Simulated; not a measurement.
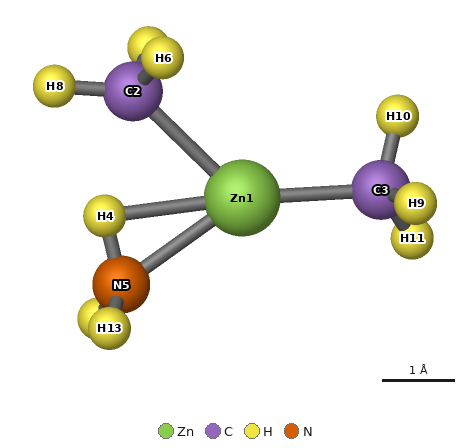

*The structure as given in the input (ball-and-stick view, seen on its broad side; atoms are numbered from 1 in the order of the input). Sticks mark near contacts.*

Bond lengths as drawn: C–H 1.08 to 1.11 Å, C–Zn 1.95 to 2.15 Å, H–N 0.99 to 1.02 Å, H–Zn 1.94 Å and N–Zn 2.08 Å.

Run report: C$_{2}$H$_{9}$NZn, geometry relaxation (part 1 of 3)

The run: geometry relaxation of C$_{2}$H$_{9}$NZn. Method and program: RKS PBE0-D4/def2-TZVP.

The geometry is a transition state displaced along its imaginary mode. The reaction was set up to form Zn1–N5 and C2–H4 and to break Zn1–C2 and H4–N5 (atoms counted from 1 in the order of the input); sticks are drawn by distance alone. Figures and captions count atoms from 1; the log counts them from 0 in places.

What the program printed
```
Functional definition: PBE0
  name "PBE0"
  cite "Adamo & Barone, J. Chem. Phys. 110, 6158 (1999) doi:10.1063/1.478522"
  cite "Perdew, Burke & Ernzerhof, Phys. Rev. Lett. 77, 3865 (1996) doi:10.1103/PhysRevLett.77.3865"
  parent pbe
  parameter a = 0.25
  parameter kappa = 0.804
  parameter beta = 0.06672455060314922
  exchange = (1 - a)*pbe_x(kappa = kappa, mu = beta*pi^2/3) + a*exact_x
  correlation = pbe_c(beta = beta)
1452 factors; their error is unknown
mean field evaluation 1: about -52102.6907 eV, gradient 9.4e1 eV
mean field evaluation 2: about -52090.7000 eV, gradient 1.3e2 eV
mean field evaluation 4: about -52119.7177 eV, gradient 7.2e0 eV
mean field evaluation 8: about -52119.7867 eV, gradient 9.5e-2 eV
mean field evaluation 16: about -52119.8584 eV, gradient 6.9e-5 eV
mean field -52119.85844285 eV, -1915.3694696660 hartree, gradient 6.9e-5 eV, S^2 0.000000; 0 other end points of the search recorded, 0 dependent functions left out
the calculation of the forces begins
reference -52119.85847934 eV, -1915.3694710066 hartree; 29, 29 occupied and 166, 166 virtual orbitals, 1452 factors
relax step   1: F+E_penalty+E_count = -52120.03004588 eV  Δ(F+E_penalty+E_count) = +0.000e0 eV  max|allowed force component| = 3.394e0 eV/Å  Δτ_max = 0.0000 Å  (27 SCF iters, accepted)
these checks for a lower state are left out or cut short: starts, cluster_reference, orbital_swaps, neighbouring_geometries, increment
1452 factors; their error is unknown
mean field -52120.35795833 eV, -1915.3878265213 hartree, gradient 1.8e-5 eV, S^2 0.000000; 0 other end points of the search recorded, 0 dependent functions left out
[... from here on the field's lines of each further geometry are left out, up to the last ...]
relax step   2: F+E_penalty+E_count = -52120.52688844 eV  Δ(F+E_penalty+E_count) = -4.968e-1 eV  max|allowed force component| = 1.040e0 eV/Å  Δτ_max = 0.1937 Å  (30 SCF iters, accepted)
relax step   3: F+E_penalty+E_count = -52120.78873394 eV  Δ(F+E_penalty+E_count) = -2.618e-1 eV  max|allowed force component| = 9.404e-1 eV/Å  Δτ_max = 0.2000 Å  (30 SCF iters, accepted)
relax step   4: F+E_penalty+E_count = -52120.94317097 eV  Δ(F+E_penalty+E_count) = -1.544e-1 eV  max|allowed force component| = 7.318e-1 eV/Å  Δτ_max = 0.1949 Å  (30 SCF iters, accepted)
relax step   5: F+E_penalty+E_count = -52121.02781402 eV  Δ(F+E_penalty+E_count) = -8.464e-2 eV  max|allowed force component| = 1.125e0 eV/Å  Δτ_max = 0.1932 Å  (30 SCF iters, accepted)
relax step   6: F+E_penalty+E_count = -52121.12743726 eV  Δ(F+E_penalty+E_count) = -9.962e-2 eV  max|allowed force component| = 1.580e-1 eV/Å  Δτ_max = 0.2000 Å  (30 SCF iters, accepted)
relax step   7: F+E_penalty+E_count = -52121.16513697 eV  Δ(F+E_penalty+E_count) = -3.770e-2 eV  max|allowed force component| = 1.765e-1 eV/Å  Δτ_max = 0.2000 Å  (30 SCF iters, accepted)
relax step   8: F+E_penalty+E_count = -52121.16487442 eV  Δ(F+E_penalty+E_count) = +2.626e-4 eV  max|allowed force component| = 3.344e-1 eV/Å  Δτ_max = 0.1455 Å  (30 SCF iters, rejected (line search))
relax step   9: F+E_penalty+E_count = -52121.17420339 eV  Δ(F+E_penalty+E_count) = -9.066e-3 eV  max|allowed force component| = 7.282e-2 eV/Å  Δτ_max = 0.0725 Å  (30 SCF iters, accepted)
relax step  10: F+E_penalty+E_count = -52121.17557241 eV  Δ(F+E_penalty+E_count) = -1.369e-3 eV  max|allowed force component| = 2.602e-1 eV/Å  Δτ_max = 0.0974 Å  (30 SCF iters, accepted)
relax step  11: F+E_penalty+E_count = -52121.17992022 eV  Δ(F+E_penalty+E_count) = -4.348e-3 eV  max|allowed force component| = 1.496e-2 eV/Å  Δτ_max = 0.0429 Å  (31 SCF iters, accepted)
relax step  12: F+E_penalty+E_count = -52121.18042739 eV  Δ(F+E_penalty+E_count) = -5.072e-4 eV  max|allowed force component| = 3.673e-3 eV/Å  Δτ_max = 0.0313 Å  (30 SCF iters, accepted)
relax step  13: F+E_penalty+E_count = -52121.17072951 eV  Δ(F+E_penalty+E_count) = +9.698e-3 eV  max|allowed force component| = 3.184e-1 eV/Å  Δτ_max = 0.1941 Å  (29 SCF iters, rejected (line search))
relax step  14: F+E_penalty+E_count = -52121.18093600 eV  Δ(F+E_penalty+E_count) = -5.086e-4 eV  max|allowed force component| = 1.036e-2 eV/Å  Δτ_max = 0.0354 Å  (30 SCF iters, accepted)
relax step  15: F+E_penalty+E_count = -52121.18159735 eV  Δ(F+E_penalty+E_count) = -6.614e-4 eV  max|allowed force component| = 7.872e-2 eV/Å  Δτ_max = 0.0975 Å  (30 SCF iters, accepted)
relax step  16: F+E_penalty+E_count = -52121.18244780 eV  Δ(F+E_penalty+E_count) = -8.505e-4 eV  max|allowed force component| = 2.590e-2 eV/Å  Δτ_max = 0.0222 Å  (31 SCF iters, accepted)
relax step  17: F+E_penalty+E_count = -52121.18335400 eV  Δ(F+E_penalty+E_count) = -9.062e-4 eV  max|allowed force component| = 1.088e-1 eV/Å  Δτ_max = 0.1036 Å  (30 SCF iters, accepted)
relax step  18: F+E_penalty+E_count = -52121.18318838 eV  Δ(F+E_penalty+E_count) = +1.656e-4 eV  max|allowed force component| = 2.428e-1 eV/Å  Δτ_max = 0.1275 Å  (30 SCF iters, rejected (line search))
relax step  19: F+E_penalty+E_count = -52121.18428383 eV  Δ(F+E_penalty+E_count) = -9.298e-4 eV  max|allowed force component| = 7.125e-2 eV/Å  Δτ_max = 0.0637 Å  (31 SCF iters, accepted)
relax step  20: F+E_penalty+E_count = -52121.18696665 eV  Δ(F+E_penalty+E_count) = -2.683e-3 eV  max|allowed force component| = 7.416e-3 eV/Å  Δτ_max = 0.0747 Å  (30 SCF iters, accepted)
relax step  21: F+E_penalty+E_count = -52121.18422171 eV  Δ(F+E_penalty+E_count) = +2.745e-3 eV  max|allowed force component| = 3.467e-1 eV/Å  Δτ_max = 0.1469 Å  (30 SCF iters, rejected (line search))
relax step  22: F+E_penalty+E_count = -52121.18850023 eV  Δ(F+E_penalty+E_count) = -1.534e-3 eV  max|allowed force component| = 1.161e-2 eV/Å  Δτ_max = 0.0714 Å  (30 SCF iters, accepted)
relax step  23: F+E_penalty+E_count = -52121.18969581 eV  Δ(F+E_penalty+E_count) = -1.196e-3 eV  max|allowed force component| = 9.014e-2 eV/Å  Δτ_max = 0.0731 Å  (30 SCF iters, accepted)
relax step  24: F+E_penalty+E_count = -52121.19043644 eV  Δ(F+E_penalty+E_count) = -7.406e-4 eV  max|allowed force component| = 1.458e-1 eV/Å  Δτ_max = 0.0658 Å  (30 SCF iters, accepted)
relax step  25: F+E_penalty+E_count = -52121.19191747 eV  Δ(F+E_penalty+E_count) = -1.481e-3 eV  max|allowed force component| = 9.752e-2 eV/Å  Δτ_max = 0.0517 Å  (29 SCF iters, accepted)
relax step  26: F+E_penalty+E_count = -52121.19323894 eV  Δ(F+E_penalty+E_count) = -1.321e-3 eV  max|allowed force component| = 7.699e-2 eV/Å  Δτ_max = 0.0748 Å  (29 SCF iters, accepted)
relax step  27: F+E_penalty+E_count = -52121.19345313 eV  Δ(F+E_penalty+E_count) = -2.142e-4 eV  max|allowed force component| = 1.550e-1 eV/Å  Δτ_max = 0.0904 Å  (29 SCF iters, accepted)
relax step  28: F+E_penalty+E_count = -52121.19449921 eV  Δ(F+E_penalty+E_count) = -1.046e-3 eV  max|allowed force component| = 5.458e-2 eV/Å  Δτ_max = 0.0140 Å  (31 SCF iters, accepted)
relax step  29: F+E_penalty+E_count = -52121.19479525 eV  Δ(F+E_penalty+E_count) = -2.960e-4 eV  max|allowed force component| = 3.044e-3 eV/Å  Δτ_max = 0.0208 Å  (30 SCF iters, accepted)
relax step  30: F+E_penalty+E_count = -52121.19493899 eV  Δ(F+E_penalty+E_count) = -1.437e-4 eV  max|allowed force component| = 9.674e-3 eV/Å  Δτ_max = 0.0334 Å  (30 SCF iters, accepted)
relax step  31: F+E_penalty+E_count = -52121.19498936 eV  Δ(F+E_penalty+E_count) = -5.037e-5 eV  max|allowed force component| = 2.399e-2 eV/Å  Δτ_max = 0.0331 Å  (31 SCF iters, accepted)
relax step  32: F+E_penalty+E_count = -52121.19502218 eV  Δ(F+E_penalty+E_count) = -3.281e-5 eV  max|allowed force component| = 7.128e-3 eV/Å  Δτ_max = 0.0027 Å  (32 SCF iters, accepted)
relax step  33: F+E_penalty+E_count = -52121.19502980 eV  Δ(F+E_penalty+E_count) = -7.626e-6 eV  max|allowed force component| = 2.223e-4 eV/Å  Δτ_max = 0.0027 Å  (32 SCF iters, accepted)
the calculation of the forces begins
reference -52121.02685314 eV, -1915.4124079522 hartree; 29, 29 occupied and 166, 166 virtual orbitals, 1452 factors
relax step  34: F+E_penalty+E_count = -52121.19503355 eV  Δ(F+E_penalty+E_count) = -3.748e-6 eV  max|allowed force component| = 6.011e-4 eV/Å  Δτ_max = 0.0063 Å  (32 SCF iters, accepted)
1452 factors; their error is unknown
mean field evaluation 256: about -52120.9553 eV, gradient 3.4e-1 eV
```

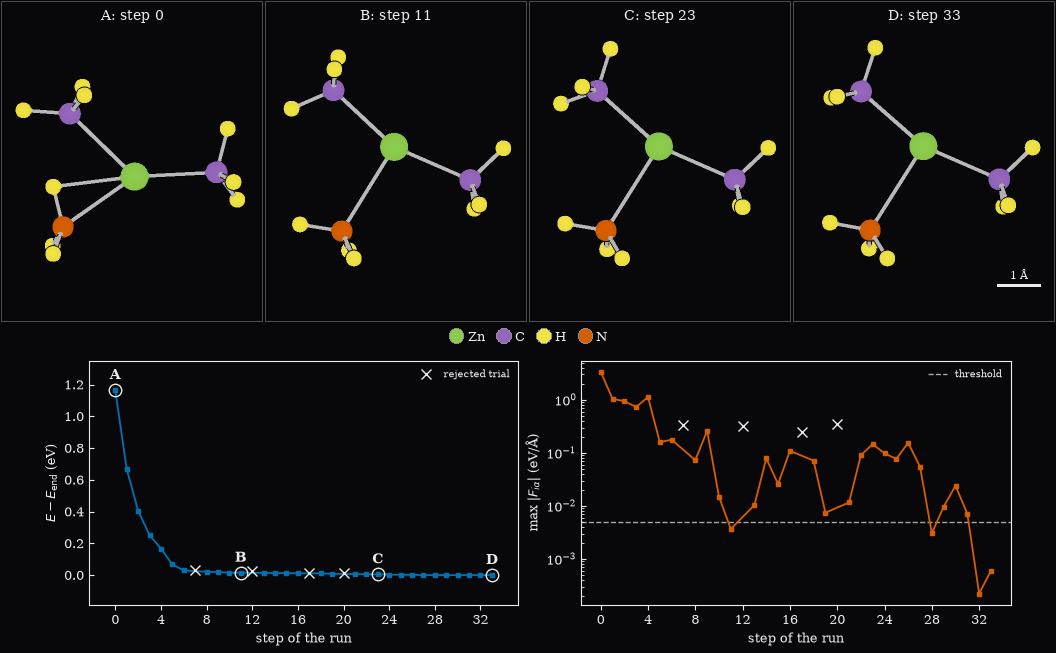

*Frames of the relaxation (ball-and-stick view, seen on its broad side) above the curves, on which the letters mark them (the first geometry is step 0 here and step 1 in the log).*

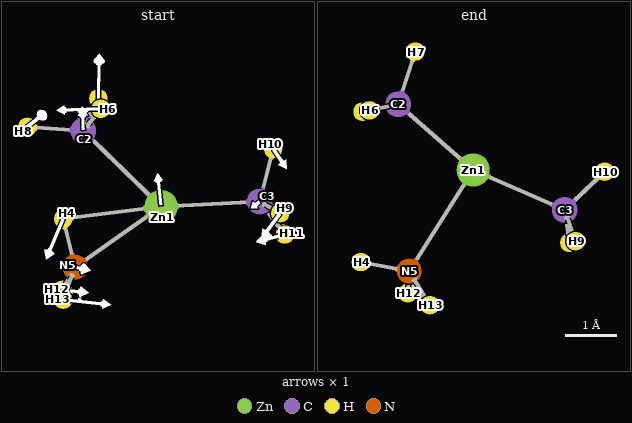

*Before (left) and after (right) the relaxation, at one scale (ball-and-stick view, seen on its broad side). The white arrows give the displacements, at true length.*

The energy falls by 1.165 eV in 33 geometry steps. The largest force component goes from 3.4 to 0.0006 eV/Å. The line search rejected the trial steps at points 7, 12, 17, 20 (counted from 0) and went back. H7 moves most after the best rigid fit: 1.17 Å. Largest moves by element: H 1.17 Å, Zn 0.73 Å, C 0.53 Å, N 0.42 Å. Distances before and after: Zn1–H4 1.943 → 2.885 Å, Zn1–N5 2.078 → 2.358 Å, Zn1–C2 2.147 → 1.969 Å, H4–N5 0.990 → 1.013 Å. Among the angles that change: C3–Zn1–N5 147.7° → 98.9°, Zn1–N5–H4 68.3° → 111.3°, C2–Zn1–C3 132.6° → 162.3°. (Atoms are counted from 1 in the order of the input.)

```
mean field -52121.02681701 eV, -1915.4124066242 hartree, gradient 3.8e-5 eV, S^2 0.000000; 1 other end points of the search recorded, 0 dependent functions left out
the calculation of the forces begins
reference -52121.02685314 eV, -1915.4124079522 hartree; 29, 29 occupied and 166, 166 virtual orbitals, 1452 factors
Total energy: -52121.19506969 eV, -1915.4185897961 hartree
Atom 0 at    -0.064057    -0.582850    -0.126789 Å, force     0.000039    -0.000082    -0.000081 eV/Å
Atom 1 at     1.423693    -1.294085     0.948504 Å, force     0.000305    -0.000052     0.000159 eV/Å
Atom 2 at    -1.616613    -0.459947    -1.331152 Å, force    -0.000045     0.000350    -0.000001 eV/Å
Atom 3 at     0.800608     1.844763     1.171127 Å, force    -0.000052    -0.000072    -0.000162 eV/Å
Atom 4 at     0.188548     1.707314     0.375817 Å, force    -0.000353     0.000227     0.000107 eV/Å
Atom 5 at     1.280976    -1.067573     2.010975 Å, force    -0.000106     0.000208     0.000351 eV/Å
Atom 6 at     1.535807    -2.377429     0.859977 Å, force    -0.000115    -0.000601    -0.000143 eV/Å
Atom 7 at     2.375356    -0.841793     0.648429 Å, force     0.000119     0.000163    -0.000210 eV/Å
Atom 8 at    -2.482714    -0.034280    -0.812488 Å, force    -0.000029    -0.000148    -0.000007 eV/Å
Atom 9 at    -1.922512    -1.429742    -1.731292 Å, force     0.000119    -0.000007     0.000047 eV/Å
Atom 10 at    -1.401727     0.192265    -2.184690 Å, force    -0.000079     0.000033     0.000065 eV/Å
Atom 11 at     0.587164     2.205127    -0.411631 Å, force     0.000145     0.000005     0.000074 eV/Å
Atom 12 at    -0.704630     2.138027     0.583313 Å, force     0.000052    -0.000023    -0.000199 eV/Å
Dipole moment:     0.089446     0.811827     0.174684 e Å
```

Trajectory as extended XYZ (Å, eV, eV/Å), 34 frames, from step=1 to step=34
```
13
Properties=species:S:1:pos:R:3:forces:R:3 step=1 energy=-52120.03005
Zn   -0.3534    0.0594   -0.2744    0.2805  -0.8430   0.2304
C     1.2045   -0.7943    0.9320   -0.1219  -0.4039  -0.2599
C    -1.7902   -0.7324   -1.3254   -0.0845   0.0018  -0.0623
H     1.0272    0.9741    0.7421    1.7165  -0.9338   1.3253
N     0.5932    1.7882    0.3837   -1.6447   3.3943  -1.3393
H     0.5697   -1.3950    1.5725   -0.0585  -0.6053   0.2089
H     1.6642   -1.4297    0.1759    0.0690  -0.4693   0.0305
H     2.0426   -0.4753    1.5809   -0.3838   0.3635  -0.3033
H    -2.7279   -0.7422   -0.7627   -0.0036   0.0199  -0.0259
H    -1.5072   -1.7739   -1.5134   -0.0544   0.0638  -0.0229
H    -1.9738   -0.2472   -2.2850   -0.0180   0.0249  -0.0157
H     1.1218    2.3604   -0.2682    0.1138  -0.3022   0.1712
H     0.1294    2.4078    1.0421    0.1896  -0.3106   0.0633
13
Properties=species:S:1:pos:R:3:forces:R:3 step=2 energy=-52120.52689
Zn   -0.3133    0.0119   -0.2437    0.2760  -1.0401   0.2511
C     1.1743   -0.9244    0.9155    0.0523   0.1043   0.0272
C    -1.7780   -0.7173   -1.3176   -0.1277   0.1597  -0.1325
H     1.0905    1.0880    0.7851    0.2660   1.0199   0.1679
N     0.5568    1.8660    0.3533   -0.2676   0.2567  -0.2096
H     0.6335   -1.5715    1.6204    0.1290   0.0539  -0.0253
H     1.7122   -1.5940    0.2291   -0.0075   0.0606   0.1258
H     1.9608   -0.3914    1.5143   -0.5422  -0.3069  -0.4025
H    -2.7182   -0.7136   -0.7591   -0.0182   0.0217  -0.0081
H    -1.5296   -1.7621   -1.5316   -0.0067   0.0528   0.0004
H    -1.9520   -0.2078   -2.2676   -0.0304   0.0102  -0.0126
H     1.0764    2.4348   -0.3021    0.1859  -0.1963   0.0478
H     0.0867    2.4814    1.0042    0.0910  -0.1965   0.1704
13
Properties=species:S:1:pos:R:3:forces:R:3 step=3 energy=-52120.78873
Zn   -0.2463   -0.1673   -0.1853   -0.3407  -0.3978  -0.2622
C     1.1817   -0.9934    0.9224    0.4906  -0.2386   0.3989
C    -1.7684   -0.6512   -1.3141   -0.1874  -0.2527  -0.1151
H     1.0849    1.1867    0.7949    0.0425   0.9404   0.0019
N     0.4854    1.8645    0.2996    0.2324  -0.0453   0.1675
H     0.7274   -1.6475    1.6824    0.0464   0.0799  -0.1319
H     1.7906   -1.6511    0.2845   -0.0926   0.0549   0.0675
H     1.9167   -0.3741    1.4784   -0.2642  -0.1324  -0.1924
H    -2.7182   -0.6325   -0.7676    0.0575   0.0594   0.0304
H    -1.5765   -1.7078   -1.5496   -0.1178   0.0617  -0.0574
H    -1.9357   -0.1409   -2.2654    0.1367   0.1397   0.0706
H     1.0358    2.4314   -0.3357   -0.0159  -0.1382   0.0213
H     0.0226    2.4829    0.9557    0.0124  -0.1310   0.0008
13
Properties=species:S:1:pos:R:3:forces:R:3 step=4 energy=-52120.94317
Zn   -0.2517   -0.2603   -0.1894    0.1196  -0.0981   0.0882
C     1.1977   -1.0348    0.9348    0.1823  -0.1532   0.1471
C    -1.7859   -0.6649   -1.3270   -0.1582  -0.1604  -0.1312
H     1.1832    1.3383    0.8679   -0.5486   0.7318  -0.4527
N     0.4905    1.8681    0.3040    0.6102  -0.3900   0.4846
H     0.7541   -1.6824    1.7021    0.0471   0.0122  -0.0509
H     1.8179   -1.6859    0.3055   -0.0193  -0.0016   0.0583
H     1.9024   -0.3751    1.4694   -0.1568  -0.0634  -0.1153
H    -2.7290   -0.6109   -0.7714    0.0469   0.0378  -0.0180
H    -1.6434   -1.7213   -1.5993   -0.1253   0.1344  -0.0577
H    -1.9143   -0.0979   -2.2540    0.0924   0.0325   0.1074
H     0.9961    2.4373   -0.3665   -0.0762  -0.0418   0.0038
H    -0.0178    2.4896    0.9239   -0.0139  -0.0402  -0.0636
```

Timing: the PBE0-D4/def2-TZVP run behind this (13 atoms in its input) took 70 s (wall time) on 8 threads of Arm Neoverse V1. The command was `dft run in.yaml --threads 8 --pin off --events-out ev --progress --plain --max-ram 19148MiB`. The host was shared, and the program was a development build.
